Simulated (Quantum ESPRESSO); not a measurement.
System: MoP (P-6m2), space group P-6m2.

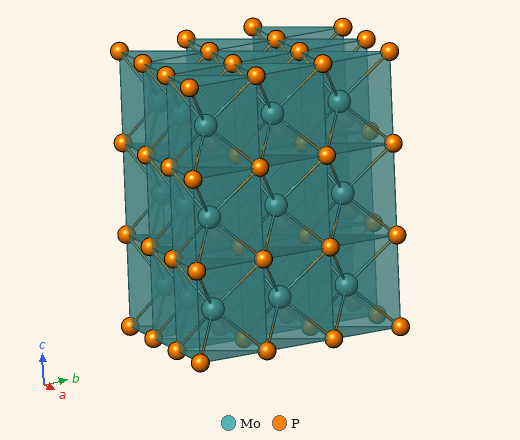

The structure (molybdenum teal, phosphorus orange). 2×2×2 cells are drawn. Some periodic images of atoms are drawn too.

```
CELL_PARAMETERS angstrom
3.18748 0.00000 0.00000
-1.59374 2.76044 0.00000
0.00000 0.00000 3.16127
ATOMIC_POSITIONS crystal
Mo 0.00000 0.00000 0.00000
P 0.33333 0.66667 0.50000
```

Method: DFT LDA, scalar-relativistic, plane waves, PseudoDojo 0.4.1 norm-conserving pseudopotentials (Quantum ESPRESSO 7.5). Settings: cutoff 1088.5 eV, cold occupations, smearing width 0.2721 eV, n Wannier 10, projections Mo: s;d, P: s;p, frozen window top 2.5 eV over the Fermi level, coarse k mesh 8×8×6, 4×4×3 q-mesh, 8×8×9 k-mesh, fine q mesh 8×8×7, fine mesh 16×16×14, delta width 0.15 eV, window 0.61 eV. The resistivity rests on one fine mesh, a coarse one, and its convergence is untested: it is no result for this metal. The q mesh of ph.x (4×4×3), the k mesh and smearing of the ground state (8×8×9) and EPW's coarse k mesh (8×8×6) were not varied. Only scattering by harmonic phonons counts; impurities, grain boundaries and thermal expansion are left out, and μ* is typed.

**Question.** Give the a2F against phonon energy at this level of theory.

λ = 2∫α²F(ω)/ω dω weights soft modes most: the lower half of the spectrum holds 36 % of the area but 52 % of λ. Twice the integral of α²F/ω over this curve gives λ = 0.30, half of it from below 27.9 meV. Distinct peaks of the a2F stand at 22.8, 24.9, 29.4, 48.1 and 52.6 meV; the one at 22.8 meV is strongest.

The a2F has structure finer than the step of the table below, so its rows give means over 2.5 meV, whole bins alone (the curve runs from 0.126 to 62.7 meV). Peaks (meV: height): 22.85: 0.378, 24.87: 0.256, 29.41: 0.334, 32.44: 0.105, 46.07: 0.195, 48.09: 0.276, 52.63: 0.362.

Table of a2F by phonon energy; means over each step:

| phonon energy (meV) | a2F |
| --- | --- |
| 5.0 | 3.1e-5 |
| 7.5 | 0.00281 |
| 10.0 | 0.00992 |
| 12.5 | 0.0111 |
| 15.0 | 0.0151 |
| 17.5 | 0.0553 |
| 20.0 | 0.0722 |
| 22.5 | 0.229 |
| 25.0 | 0.182 |
| 27.5 | 0.144 |
| 30.0 | 0.163 |
| 32.5 | 0.0616 |
| 35.0 | 0.00965 |
| 37.5 | 6.8e-4 |
| 40.0 | 0.00574 |
| 42.5 | 0.0250 |
| 45.0 | 0.143 |
| 47.5 | 0.207 |
| 50.0 | 0.154 |
| 52.5 | 0.274 |
| 55.0 | 0.162 |
| 57.5 | 0.0116 |
| 60.0 | 0 |

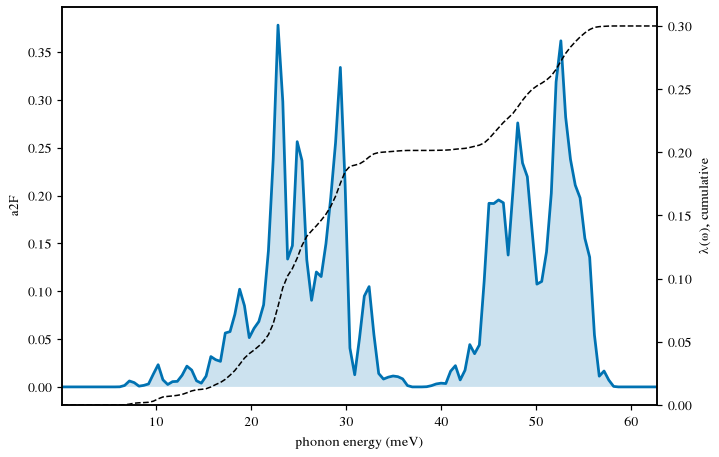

A2F against phonon energy. The dashed line is the running λ.

Measured cost of this study's runs, whether or not they are used above (LDA, MoP, 2 atoms, cutoff 1088.5 eV), all on 8 MPI ranks of Arm Neoverse V2, shared host:

| program | run | k-mesh | q-mesh | fine q-mesh | dense mesh | runs | wall time |
| --- | --- | --- | --- | --- | --- | --- | --- |
| Quantum ESPRESSO's pw.x | cell relaxation | 8×8×9 | – | – | – | 1 | 18 s |
| Quantum ESPRESSO's pw.x | SCF | 8×8×9 | – | – | – | 1 | 4.4 s |
| Quantum ESPRESSO's ph.x | phonons by linear response | 8×8×9 | 4×4×3 | – | – | 1 | 32 min |
| Quantum ESPRESSO's pw.x | bands at fixed density | – | – | – | – | 1 | 7.3 s |
| Quantum ESPRESSO's pw.x | states at fixed density | 8×8×6 | – | – | – | 1 | 55 s |
| Quantum ESPRESSO's epw.x | Wannier functions and couplings on the coarse meshes | 8×8×6 | 4×4×3 | – | – | 1 | 11 min |
| Quantum ESPRESSO's epw.x | Eliashberg function and coupling | 8×8×6 | 4×4×3 | 8×8×7 | 16×16×14 | 1 | 59 s |
| Quantum ESPRESSO's epw.x | resistivity from the Boltzmann equation | 8×8×6 | 4×4×3 | 10×10×8 | 20×20×16 | 1 | 58 s |
| Quantum ESPRESSO's epw.x | resistivity from the Boltzmann equation (altered settings) | 8×8×6 | 4×4×3 | 16×16×14 | 16×16×14 | 1 | 28 s |
| Quantum ESPRESSO's epw.x | Eliashberg function and coupling | 8×8×6 | 4×4×3 | 13×13×11 | 26×26×22 | 2 | 3.4 to 4.2 min each |
| Quantum ESPRESSO's epw.x | Eliashberg function and coupling | 8×8×6 | 4×4×3 | 16×16×14 | 32×32×28 | 1 | 10 min |

Each time is that of one step. Some steps read the files of earlier runs, which need not all be listed here.

[The logs of pw.x and epw.x are selected lines.]

[Logs are printed without paths, hosts, clocks, repeated set-up lines and the standing remarks that a program may print on its own settings, such as how far it seeks lower states.]

[Hosts, paths, dates, database ids (printed as entryN), source tags and the programs' standing remarks are cut or masked in the printed files.]
